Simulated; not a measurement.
# AlSF (singlet): inputs that go wrong at a displaced geometry (v1)

3 inputs are run for AlSF (singlet) as typed; the log has to tell whether the result can be used and what must change.

Computed with an electronic-structure code, Gaussian basis. Level: the settings change from run to run.

23 further runs of the same task are left out: 6 for a known fault of the program, 9 that didn't finish, 8 set aside as unsound or not needed.

### Step 1. What is computed

The geometry is a PBE0/def2-TZVP stationary point (not a proven minimum) with its atoms shifted at random (size 0.040 Å).

3 atoms, charge 0, spin multiplicity 1.

Atoms are counted from 1 here; the program's logs count them from 0.

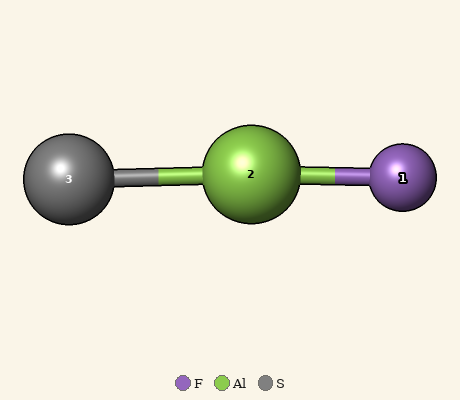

The structure; fluorine purple, aluminium green, sulfur grey; atoms are numbered from 1 in the order of the file.

### Step 2. Try 1

in.yaml reads:

```yaml
crystal:
  periodic: [false, false, false]
  atoms:
    - {symbol: F, position_ang: [-0.015433, -0.009008, -1.730927]}
    - {symbol: Al, position_ang: [-0.016266, -0.025151, -0.111280]}
    - {symbol: S, position_ang: [0.031698, 0.034159, 1.842207]}
basis:
  gaussian: {orbitals: "6-31G*", fitting: {mean_field: def2-universal-jkfit}}
hamiltonian: {xc: pbe0}
correlation: {active_space: {window: {electrons: 2, orbitals: 2}}}
```

On the command line:

```sh
$ dft run in.yaml --threads 1 --pin off --events-out ev --progress --plain --max-ram 2393MiB
```

The log of the run:

```text
Error: invalid value for `correlation.active_space`: it starts from restricted Hartree–Fock orbitals; set hamiltonian.xc: hf without magnetization.spin_polarized
```

It took 0.03 s on 1 thread of Arm Neoverse V1, shared host.

Diagnosis: The run was refused. An active space is asked on a functional's orbitals. Cure: start from Hartree-Fock.

### Step 3. Try 2

in.yaml reads:

```yaml
crystal:
  periodic: [false, false, false]
  atoms:
    - {symbol: F, position_ang: [-0.015433, -0.009008, -1.730927]}
    - {symbol: Al, position_ang: [-0.016266, -0.025151, -0.111280]}
    - {symbol: S, position_ang: [0.031698, 0.034159, 1.842207]}
basis:
  gaussian: {orbitals: STO-3G}
correlation: {active_space: {window: {electrons: 0, orbitals: 1}}}
scf: {lower_state_search: off}
```

Same command.

The log of the run:

```text
Functional definition: HF
  name "HF"
  cite "Fock, Z. Phys. 61, 126 (1930) doi:10.1007/BF01340294"
  parent pbe
  exchange = exact_x
  correlation = 0
these checks for a lower state are left out or cut short: stability, starts, cluster_reference, orbital_swaps, neighbouring_geometries, increment
261 factors; integrals over basis functions are off by at most 3.3e-5 eV
mean field evaluation 1: about -19866.6686 eV, gradient 2.9e1 eV
mean field evaluation 2: about -19866.6814 eV, gradient 2.9e1 eV
mean field evaluation 4: about -19870.6918 eV, gradient 1.9e0 eV
mean field evaluation 8: about -19870.7075 eV, gradient 1.7e-2 eV
mean field -19870.70754569 eV, -730.2350334549 hartree, gradient 1.6e-6 eV, S^2 0.000000; 0 other end points of the search recorded, 0 dependent functions left out
reference -19870.70754569 eV, -730.2350334549 hartree; 19, 19 occupied and 4, 4 virtual orbitals, 261 factors
state -19870.70754569 eV, -730.2350334549 hartree
Total energy: -19870.70754569 eV, -730.2350334549 hartree
Checks for a lower state left out: stability, starts, cluster_reference, orbital_swaps, neighbouring_geometries, increment
```

Wall time 0.12 s (1 thread of Arm Neoverse V1, shared host).

The program accepted this input and the run converged. From the report: 1 determinant; active occupations 0.00. With so small a space the active step adds no correlation: the energy is the mean field's.

### Step 4. Try 3

in.yaml reads:

```yaml
crystal:
  periodic: [false, false, false]
  atoms:
    - {symbol: F, position_ang: [-0.015433, -0.009008, -1.730927]}
    - {symbol: Al, position_ang: [-0.016266, -0.025151, -0.111280]}
    - {symbol: S, position_ang: [0.031698, 0.034159, 1.842207]}
basis:
  gaussian: {orbitals: STO-3G}
magnetization: {spin_polarized: false}
correlation: {method: mp2, frozen_orbitals: {F: 20}}
```

The command is unchanged.

The log of the run:

```text
Functional definition: HF
  name "HF"
  cite "Fock, Z. Phys. 61, 126 (1930) doi:10.1007/BF01340294"
  parent pbe
  exchange = exact_x
  correlation = 0
Error: "frozen_orbitals" has no count for Al
```

It took 0.03 s on 1 thread of Arm Neoverse V1, shared host.

What is wrong: The run was refused. The frozen-orbital counts are incomplete or too large. Cure: leave frozen_orbitals out, or give each element a count that its core has.

### Step 5. Summary

| try | level | ended | cause | time |
| --- | --- | --- | --- | --- |
| 1 | CASSCF(2,2)/6-31G* | refused | an active space is asked on a functional's orbitals | 0.03 s |
| 2 | CASSCF(0,1)/STO-3G | converged |  | 0.12 s |
| 3 | MP2 on RHF/STO-3G | refused | the frozen-orbital counts are incomplete or too large | 0.03 s |

2 refused, 1 converged.
